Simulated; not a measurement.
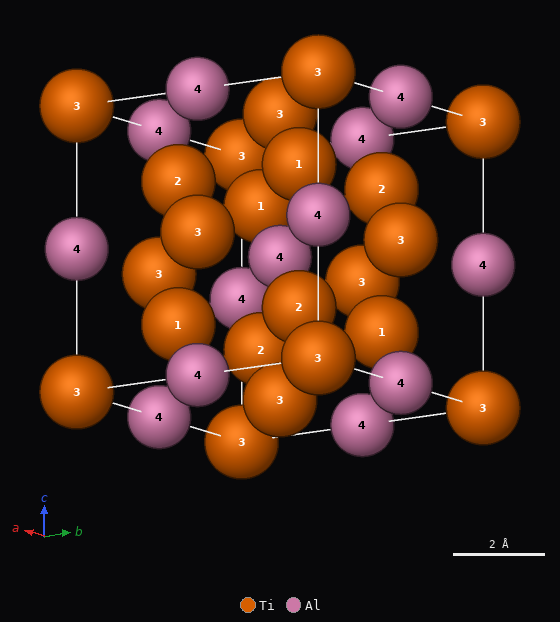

Fig. 1: The structure as given in the input (spheres-only view of the cell 4 times as large as that of the calculation, set on its symmetry axes, seen at an oblique angle; atoms are numbered from 1 in the order of the input).

# Single-point calculation of Ti3Al

Ti3Al (Fm-3m, 4 atoms in the cell), computed with DFT r2SCAN, scalar-relativistic, plane waves, PAW, spin-polarised.

The structure derives from a Materials Project entry. Figures and captions count atoms from 1; the log counts them from 0 in places.

## What the program printed
```
Engine: dft, aarch64-unknown-linux-gnu
Pseudopotentials: kind: paw
Pseudopotential: Ti, paw, valence charge 12, recommended cutoff 500 eV (meta_gga), Ti.paw
Pseudopotential: Al, paw, valence charge 3, recommended cutoff 500 eV (meta_gga), Al.paw
Functional definition: r2SCAN
  parameter k0 = 0.174
  parameter k1 = 0.065
  parameter a1 = 4.9479
  exchange = r2scan_x(k0 = k0, k1 = k1, a1 = a1)
  correlation = r2scan_c
Crystal: 4 atoms, lattice volume = 67.419 Å³
Basis set: ecut = 500 eV, 1687 PW (Γ), exchange–correlation on 144×144×144 points (64 copies of the dense FFT grid, shifted against one another)
Bands: 25, of which v1, the nominal top of the filled ones, is band 20 counted from 1 (19 counted from 0)
Symmetry: 48 space group operations
Space group: Fm-3m (ITA 225), of the structure as read, at distance tolerance 4.1e-5 Å
Magnetic group: BNS 225.116 (UNI 1618), of the structure as read, at distance tolerance 4.1e-5 Å
k-points: 104 of 2744
Non-local potential: Ti, projectors of the file, l = 0: 3, l = 1: 2, l = 2: 3, l = 3: 1
Non-local potential: Al, projectors of the file, l = 0: 2, l = 1: 2, l = 2: 1
PAW form: soft (Blöchl's): semilocal exchange-correlation on the pseudo side does not see the compensation charge
PAW frozen core: Ti, regenerated for the run's functional (the file was generated under x = pbe(κ = 0.804, μ = 0.2195149727645171), c = pbe(β = 0.06672455060314922))
PAW frozen core: Al, regenerated for the run's functional (the file was generated under x = pbe(κ = 0.804, μ = 0.2195149727645171), c = pbe(β = 0.06672455060314922))
PAW one-centre angular grid: Ti, 590 points (default); XC on 160 Gauss nodes
PAW one-centre angular grid: Al, 302 points (default); XC on 160 Gauss nodes
Initial density: superposition of atomic densities (chi_scale 0.1, normalization cell)
Starting moments: Σ|m| = 2.1 μB on 3 of 4 sites
Initial wavefunctions: pseudopotential atomic-orbital guess
Functional: x = r2scan, c = r2scan; τ floored in thin density (d = 2e-4 eV/Å³)
SCF iter   1: F=—  HF=-8054.842317 eV  |F-HF|=—  |Δ(HF+E_count)|=         —  Δρ=3.64e-2 (↑3.64e-2 ↓2.39e-2)  dr2=2.28e0  dr2_τ=1.70e-2  dr2_m=1.08e-1  M=1.966 μB ∫|m|=2.012 μB  β_m=1.00  ethr=3.10e-3  ⟨swp⟩=4.3  Hψ=21493  notcnv=0
Mixer restart at iter 1: flushing history
preconditioner: auto → Kerker (q_TF=auto, 2.490 Å⁻¹)  [metal: Δε(μ)=0.004 eV  Ē_g=4.007 eV  σ=0.150 eV  W_gap=0.02  n_scr=14 (ndim 8)  ℏωp=17.5 eV  f_vac=0.000  D(μ)=4.87/eV (n_scr^D=58)]
spin=Collinear: Kerker preconditioning applied to the charge; magnetization (m = ρ↑ − ρ↓) channel mixes plain (no charge-response kernel on spin).
SCF iter   2: F=—  HF=-8054.518748 eV  |F-HF|=—  |Δ(HF+E_count)|=   3.24e-1  Δρ=1.83e-2 (↑1.64e-2 ↓1.83e-2)  dr2=8.24e-1  dr2_τ=3.12e-3  dr2_m=1.40e-2  M=2.227 μB ∫|m|=2.321 μB  β_m=0.90  ethr=3.10e-3  ⟨swp⟩=3.2  Hψ=11471  notcnv=0  defer=60  κ⁻¹=1.0e0(r=1)
SCF iter   3: F=—  HF=-8054.305567 eV  |F-HF|=—  |Δ(HF+E_count)|=   2.13e-1  Δρ=7.88e-3 (↑6.55e-3 ↓7.88e-3)  dr2=1.20e-1  dr2_τ=9.56e-4  dr2_m=3.20e-3  M=2.469 μB ∫|m|=2.640 μB  β_m=1.00  ethr=2.11e-3  ⟨swp⟩=3.2  Hψ=9654  notcnv=0  defer=61  κ⁻¹=9.0e-2(r=2)
SCF iter   4: F=—  HF=-8054.425103 eV  |F-HF|=—  |Δ(HF+E_count)|=         —  Δρ=4.81e-3 (↑4.75e-3 ↓4.81e-3)  dr2=6.06e-2  dr2_τ=4.26e-4  dr2_m=4.40e-4  M=2.546 μB ∫|m|=2.734 μB  β_m=1.00  ethr=3.09e-4  ⟨swp⟩=2.1  Hψ=7563  notcnv=0  defer=101
Mixer restart at iter 4: flushing history
SCF iter   5: F=—  HF=-8054.461506 eV  |F-HF|=—  |Δ(HF+E_count)|=   3.64e-2  Δρ=3.78e-3 (↑3.69e-3 ↓3.78e-3)  dr2=4.05e-2  dr2_τ=2.45e-4  dr2_m=8.37e-5  M=2.538 μB ∫|m|=2.733 μB  β_m=1.00  ethr=1.55e-4  ⟨swp⟩=1.0  Hψ=5228  notcnv=0  defer=101  κ⁻¹=1.0e0(r=1)
SCF iter   6: F=—  HF=-8054.489476 eV  |F-HF|=—  |Δ(HF+E_count)|=   2.80e-2  Δρ=1.03e-3 (↑1.03e-3 ↓8.75e-4)  dr2=1.72e-3  dr2_τ=3.19e-5  dr2_m=1.88e-4  M=2.468 μB ∫|m|=2.700 μB  β_m=1.00  ethr=1.04e-4  ⟨swp⟩=2.4  Hψ=8408  notcnv=0  defer=102  κ⁻¹=6.6e-3(r=2)
SCF iter   7: F=—  HF=-8054.489585 eV  |F-HF|=—  |Δ(HF+E_count)|=   1.09e-4  Δρ=5.11e-4 (↑5.11e-4 ↓5.07e-4)  dr2=4.33e-4  dr2_τ=1.24e-5  dr2_m=3.40e-6  M=2.444 μB ∫|m|=2.678 μB  β_m=1.00  ethr=4.41e-6  ⟨swp⟩=2.2  Hψ=7261  notcnv=0  defer=103  κ⁻¹=1.6e-3(r=3)
SCF iter   8: F=—  HF=-8054.493065 eV  |F-HF|=—  |Δ(HF+E_count)|=   3.48e-3  Δρ=2.17e-4 (↑2.17e-4 ↓2.12e-4)  dr2=8.31e-5  dr2_τ=2.11e-6  dr2_m=1.35e-6  M=2.443 μB ∫|m|=2.671 μB  β_m=1.00  ethr=1.11e-6  ⟨swp⟩=2.0  Hψ=8504  notcnv=0  defer=103  κ⁻¹=6.4e-4(r=4)
SCF iter   9: F=—  HF=-8054.493915 eV  |F-HF|=—  |Δ(HF+E_count)|=   8.49e-4  Δρ=1.05e-4 (↑8.69e-5 ↓1.05e-4)  dr2=1.31e-5  dr2_τ=3.66e-7  dr2_m=1.31e-6  M=2.449 μB ∫|m|=2.674 μB  β_m=1.00  ethr=2.13e-7  ⟨swp⟩=2.0  Hψ=8365  notcnv=0  defer=107  κ⁻¹=1.3e-4(r=5)
SCF iter  10: F=—  HF=-8054.493935 eV  |F-HF|=—  |Δ(HF+E_count)|=   2.01e-5  Δρ=7.39e-5 (↑6.07e-5 ↓7.39e-5)  dr2=8.22e-6  dr2_τ=1.59e-7  dr2_m=3.15e-7  M=2.452 μB ∫|m|=2.677 μB  β_m=1.00  ethr=3.35e-8  ⟨swp⟩=2.0  Hψ=6781  notcnv=0  defer=107  κ⁻¹=2.4e-5(r=6)
SCF iter  11: F=—  HF=-8054.493943 eV  |F-HF|=—  |Δ(HF+E_count)|=   7.99e-6  Δρ=2.98e-5 (↑2.98e-5 ↓1.79e-5)  dr2=8.74e-7  dr2_τ=1.58e-8  dr2_m=1.90e-7  M=2.455 μB ∫|m|=2.680 μB  β_m=1.00  ethr=2.11e-8  ⟨swp⟩=3.0  Hψ=9694  notcnv=0  defer=107  κ⁻¹=5.7e-6(r=7)
SCF iter  12: F=—  HF=-8054.493942 eV  |F-HF|=—  |Δ(HF+E_count)|=   1.40e-6  Δρ=1.33e-5 (↑1.33e-5 ↓1.23e-5)  dr2=1.51e-7  dr2_τ=6.12e-9  dr2_m=5.78e-8  M=2.456 μB ∫|m|=2.680 μB  β_m=1.00  ethr=2.24e-9  ⟨swp⟩=2.0  Hψ=6836  notcnv=0  defer=107  κ⁻¹=1.7e-6(r=8)
SCF iter  13: F=—  HF=-8054.493943 eV  |F-HF|=—  |Δ(HF+E_count)|=   1.45e-6  Δρ=8.48e-6 (↑7.85e-6 ↓8.48e-6)  dr2=4.86e-8  dr2_τ=2.77e-9  dr2_m=2.47e-8  M=2.455 μB ∫|m|=2.679 μB  β_m=1.00  ethr=3.87e-10  ⟨swp⟩=2.0  Hψ=8991  notcnv=0  defer=107  κ⁻¹=4.0e-7(r=8)
SCF iter  14: F=—  HF=-8054.493943 eV  |F-HF|=—  |Δ(HF+E_count)|=   3.02e-7  Δρ=5.35e-6 (↑4.41e-6 ↓5.35e-6)  dr2=2.84e-8  dr2_τ=9.15e-10  dr2_m=6.08e-9  M=2.454 μB ∫|m|=2.679 μB  β_m=1.00  ethr=1.25e-10  ⟨swp⟩=2.0  Hψ=9352  notcnv=0  defer=107  κ⁻¹=2.2e-6(r=8)
SCF iter  15: F=—  HF=-8054.493944 eV  |F-HF|=—  |Δ(HF+E_count)|=   2.31e-7  Δρ=9.82e-7 (↑9.82e-7 ↓9.25e-7)  dr2=8.25e-10  dr2_τ=2.48e-11  dr2_m=7.33e-11  M=2.454 μB ∫|m|=2.679 μB  β_m=1.00  ethr=7.29e-11  ⟨swp⟩=2.0  Hψ=9358  notcnv=0  defer=107  κ⁻¹=1.8e-6(r=8)
SCF iter  16: F=-8054.493944 eV  HF=-8054.493944 eV  |F-HF|=1.56e-8  |Δ(HF+E_count)|=   1.62e-8  Δρ=1.43e-6 (↑1.21e-6 ↓1.43e-6)  dr2=7.42e-10  dr2_τ=5.14e-11  dr2_m=8.22e-10  M=2.454 μB ∫|m|=2.679 μB  ethr=2.12e-12  ⟨swp⟩=3.3  Hψ=17698  notcnv=0
SCF 1 converged in 16 iterations: F = -8054.493944 eV  dr2 = 7.42e-10
  greatest PAW one-centre occupation: 1.001 electrons in one spin orbital (limit 2), on the Ti atom at site 1 (counted from 0), in its partial waves of l = 1
```

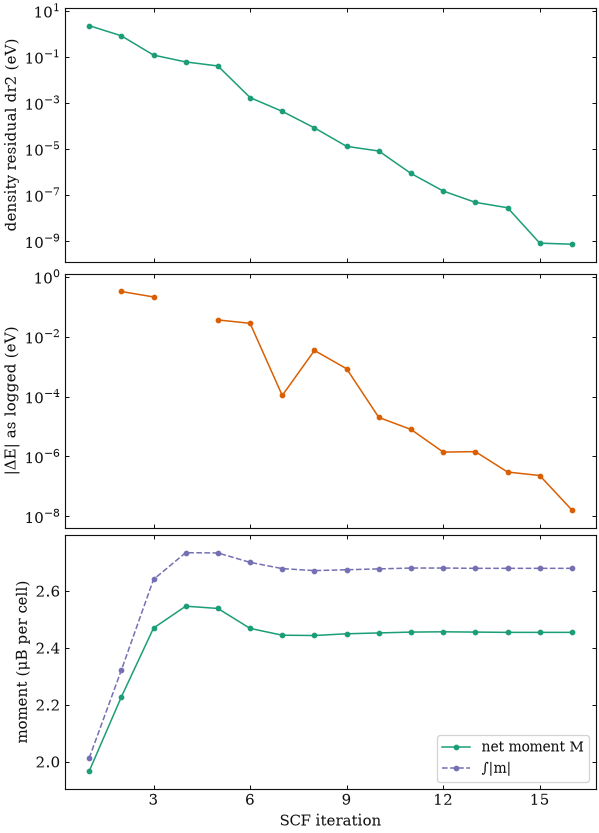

Fig. 2: Convergence of the self-consistent field: density residual dr2, size of the energy change and magnetic moment against the SCF iteration. The residual falls at every step. The net moment goes from 2.0 to 2.5 μB per cell.

```
the search or the solves at the SCF's close seem to have found levels that the self-consistency loop had missed (the run counts 1). By its estimate they hold under 1e-12 electrons; where the run keeps them, the occupations were computed again with them
this state was not tested for a lower state beside it, because the mixer in use, unlike msr1, does not test its closes by its own steps (another_mixer; see scf.mixing.algorithm and scf.lower_state_search)
SCF converged after 16 iterations
Magnetization: 2.4539 μB (20.7270 up, 18.2730 down)
Absolute magnetization: 2.7116 μB (∫|ρ↑−ρ↓|, with the PAW one-centre terms)
Spin contamination: 0.2193 ħ² per cell (⟨S²⟩ above its minimum at these occupations)
Per-site moments (μB) at R_I (Å): [(0.2840508588974718, 1.1539999238268681), (0.28405085889747156, 1.1539999238268681), (1.3537817017995695, 1.1539999238268681), (-0.057068460019481154, 1.1539999238268681)]
Free energy (F): -8054.493944 eV
Harris-Foulkes:  -8054.493944 eV  (|F-HF|=1.56e-8)
Internal energy: -8054.455174 eV  (E = F + TS)
E sigma→0 (E₀):  -8054.474559 eV
Entropy (-TS):   -0.038770 eV (-9.692 meV/atom)
Fermi energy:    11.990950 eV
--- Per-component energies (eV) ---
  E_band       = -530.765248
  E_kinetic    = 842.442318
  E_local      = -2810.777002  (includes V_loc(G=0)·N_el)
  E_nonlocal   = 34.056411
  E_hartree    = 1175.770999
  E_xc         = -316.198310
  E_vxc        = -430.723219  (∫ρ·V_xc dr)
  E_paw        = -3645.069681  (= ΣΔE_a)
  E_vpaw       = -546.122257  (= ΣTr[D̂ρ^β])
  E_aug_tail   = 0.000264  (compensation charges beyond the density's cutoff)
  E_vtau       = 28.815879  (kinetic-family band-sum trace: ∫τ·v_τ [+ j·A + Jᵃ·Aᵃ] dr)
  E_ewald      = -3333.859693
  E_core_change = -0.820479  (= ΣΔE_core)
  E_smearing   = -0.038770  (= −TS)
  E_closure    = -0.000000  (closes the sum)
  Σ components = -8054.493944   (vs F -8054.493944, Δ=0.00e0)
--- Forces (eV/Å), atoms counted from 1 ---
  atom   1  Ti     0.00000000     0.00000000     0.00000000
  atom   2  Ti    -0.00000000    -0.00000000     0.00000000
  atom   3  Ti    -0.00000000     0.00000000    -0.00000000
  atom   4  Al     0.00000000    -0.00000000     0.00000000
  max |Σ_I F_I| component: 1.85e-17 eV/Å
--- Stress (GPa, compression-positive) ---
        0.009322       0.000000       0.000000
        0.000000       0.009322      -0.000000
        0.000000      -0.000000       0.009322
  P = ⅓ Tr σ = 0.0093 GPa (0.093 kbar)
--- Band table (eV; the first three rows and the last of 208) ---
  k-point 0 ↑: bands = ["-47.2606", "-47.1425", "-47.0624", "-22.5743", "-22.5743", "-22.5743", "-22.4307", "-22.4307", "-22.4307", "-22.1672", "-22.1672", "-22.1672", "3.8355", "9.9768", "9.9768", "9.9768", "10.1967", "10.1967", "11.2281", "11.2281", "11.2281", "14.1671", "14.1671", "14.1671", "15.1060"]
  k-point 1 ↑: bands = ["-47.2585", "-47.1429", "-47.0640", "-22.5812", "-22.5789", "-22.5789", "-22.4267", "-22.4267", "-22.4187", "-22.1730", "-22.1667", "-22.1667", "3.8999", "9.8968", "9.9236", "9.9236", "10.3005", "10.3005", "11.1959", "11.2222", "11.2222", "14.0475", "14.1049", "14.1049", "15.0884"]
  k-point 2 ↑: bands = ["-47.2525", "-47.1443", "-47.0687", "-22.5944", "-22.5905", "-22.5905", "-22.4165", "-22.4165", "-22.3912", "-22.1889", "-22.1655", "-22.1655", "4.0902", "9.6678", "9.8648", "9.8648", "10.5027", "10.5027", "11.0928", "11.2102", "11.2102", "13.7810", "13.9345", "13.9345", "15.0463"]
  k-point 103 ↓: bands = ["-46.8626", "-46.8598", "-45.6641", "-22.2038", "-22.1525", "-22.1211", "-22.0781", "-21.9953", "-21.9924", "-20.8760", "-20.8636", "-20.8443", "6.6011", "8.7186", "9.1429", "10.0734", "11.2446", "11.8234", "11.8458", "13.0142", "13.0895", "13.2587", "13.3383", "14.0585", "14.9376"]
--- Löwdin populations: 4 sites ---
  site symbol       q [e]    m [muB]
     0     Ti     11.5073     0.3450
     1     Ti     11.5073     0.3450
     2     Ti     11.6512     1.7296
     3     Al      3.9595    -0.0818
  spilling = 0.009610 (of n_electrons = 39.000000)
```

## File populations.tsv
```
# site	symbol	l	j	q_up	q_dn
# orbitals = lowdin
# n_electrons = 39.000000
# spilling = 0.009610
0	Ti	0_3S	-	0.945142	0.945102
0	Ti	0_4S	-	0.347798	0.321613
0	Ti	1_3P	-	2.995419	2.991879
0	Ti	2_3D	-	1.637777	1.322557
1	Ti	0_3S	-	0.945142	0.945102
1	Ti	0_4S	-	0.347798	0.321613
1	Ti	1_3P	-	2.995419	2.991879
1	Ti	2_3D	-	1.637777	1.322557
2	Ti	0_3S	-	0.951991	0.953655
2	Ti	0_4S	-	0.427202	0.375324
2	Ti	1_3P	-	2.993291	2.990587
2	Ti	2_3D	-	2.317915	0.641208
3	Al	0_3S	-	0.521910	0.536340
3	Al	1_3P	-	1.416944	1.484280
```

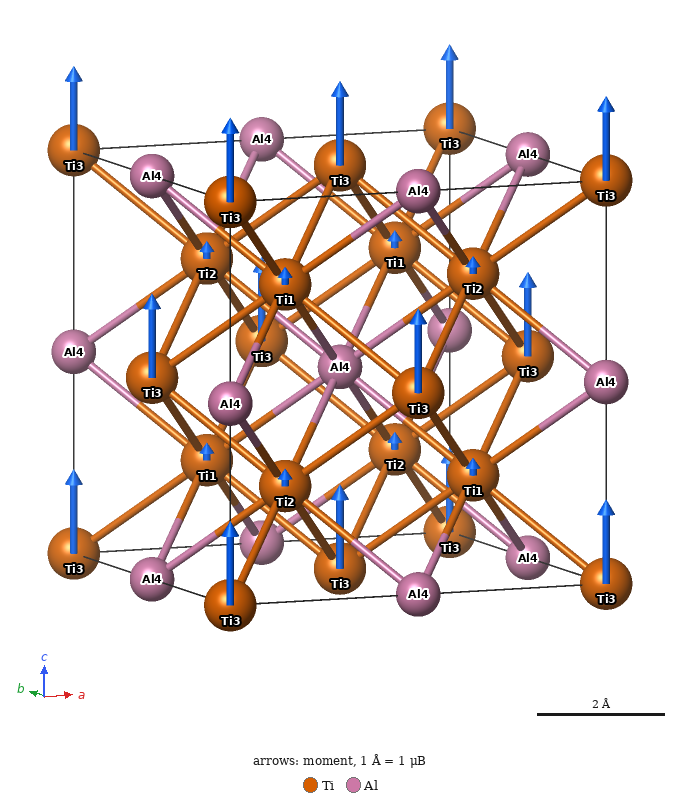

Fig. 3: Magnetic moments of the sites as blue arrows (ball-and-stick view of the cell 4 times as large as that of the calculation, set on its symmetry axes, seen slightly off an axis; atoms are numbered from 1 in the order of the input); small moments hardly show. The run is collinear, so the axis drawn is arbitrary. Site moments: Ti3 (1.35 μB); Ti1, Ti2 (0.28 μB); Al4 (−0.06 μB). They are counted near the atoms and needn't add up to the moment of the cell.

This output came from the following input.

## Input
```yaml
crystal:
  lattice:
    - [0.0, 3.2303620202, 3.2303620202]
    - [3.2303620202, 0.0, 3.2303620202]
    - [3.2303620202, 3.2303620202, 0.0]
  atoms:
    - { symbol: Ti, position: [0.75, 0.75, 0.75], spin: 0.3 }
    - { symbol: Ti, position: [0.25, 0.25, 0.25], spin: 0.3 }
    - { symbol: Ti, position: [0.0, 0.0, 0.0], spin: 1.5 }
    - { symbol: Al, position: [0.5, 0.5, 0.5] }
basis:
  ecutwfc: 500
kpoints:
  mp_grid: { grid: [14, 14, 14] }
hamiltonian:
  xc: r2scan
scf:
  occupations: { method: gaussian, width: 0.15 }
output:
  forces: true
  stress: true
  eigenvalues: true
  populations: true
magnetization:
  spin_polarized: true
```

Command:
```bash
dft run input.yaml --threads 1 --pin off --max-ram 2560MiB --backend cpu --events-out ev --progress --plain --runs-dir out
```

## Key numbers

| quantity | value |
| --- | --- |
| outcome | converged |
| space group (tolerance 0.01 Å) | Fm-3m (225) |
| electrons treated | 39 |
| free energy | −8054.4939 eV |
| Fermi energy | 11.991 eV |
| gap on the k-point mesh | none (metallic) |
| net moment of the cell | 2.45 μB |
| integrated absolute moment | 2.71 μB |
| pressure | 0.01 GPa |
| largest force (length of the vector) | under 0.001 eV/Å |
| hardware | 1 thread of Arm Neoverse V2, 24 GiB of memory available, shared host |
| wall time | 99 s |
| peak memory | 0.81 GiB |

The electronic state found may not be the lowest one. The program warns: the state was not tested for a lower one.
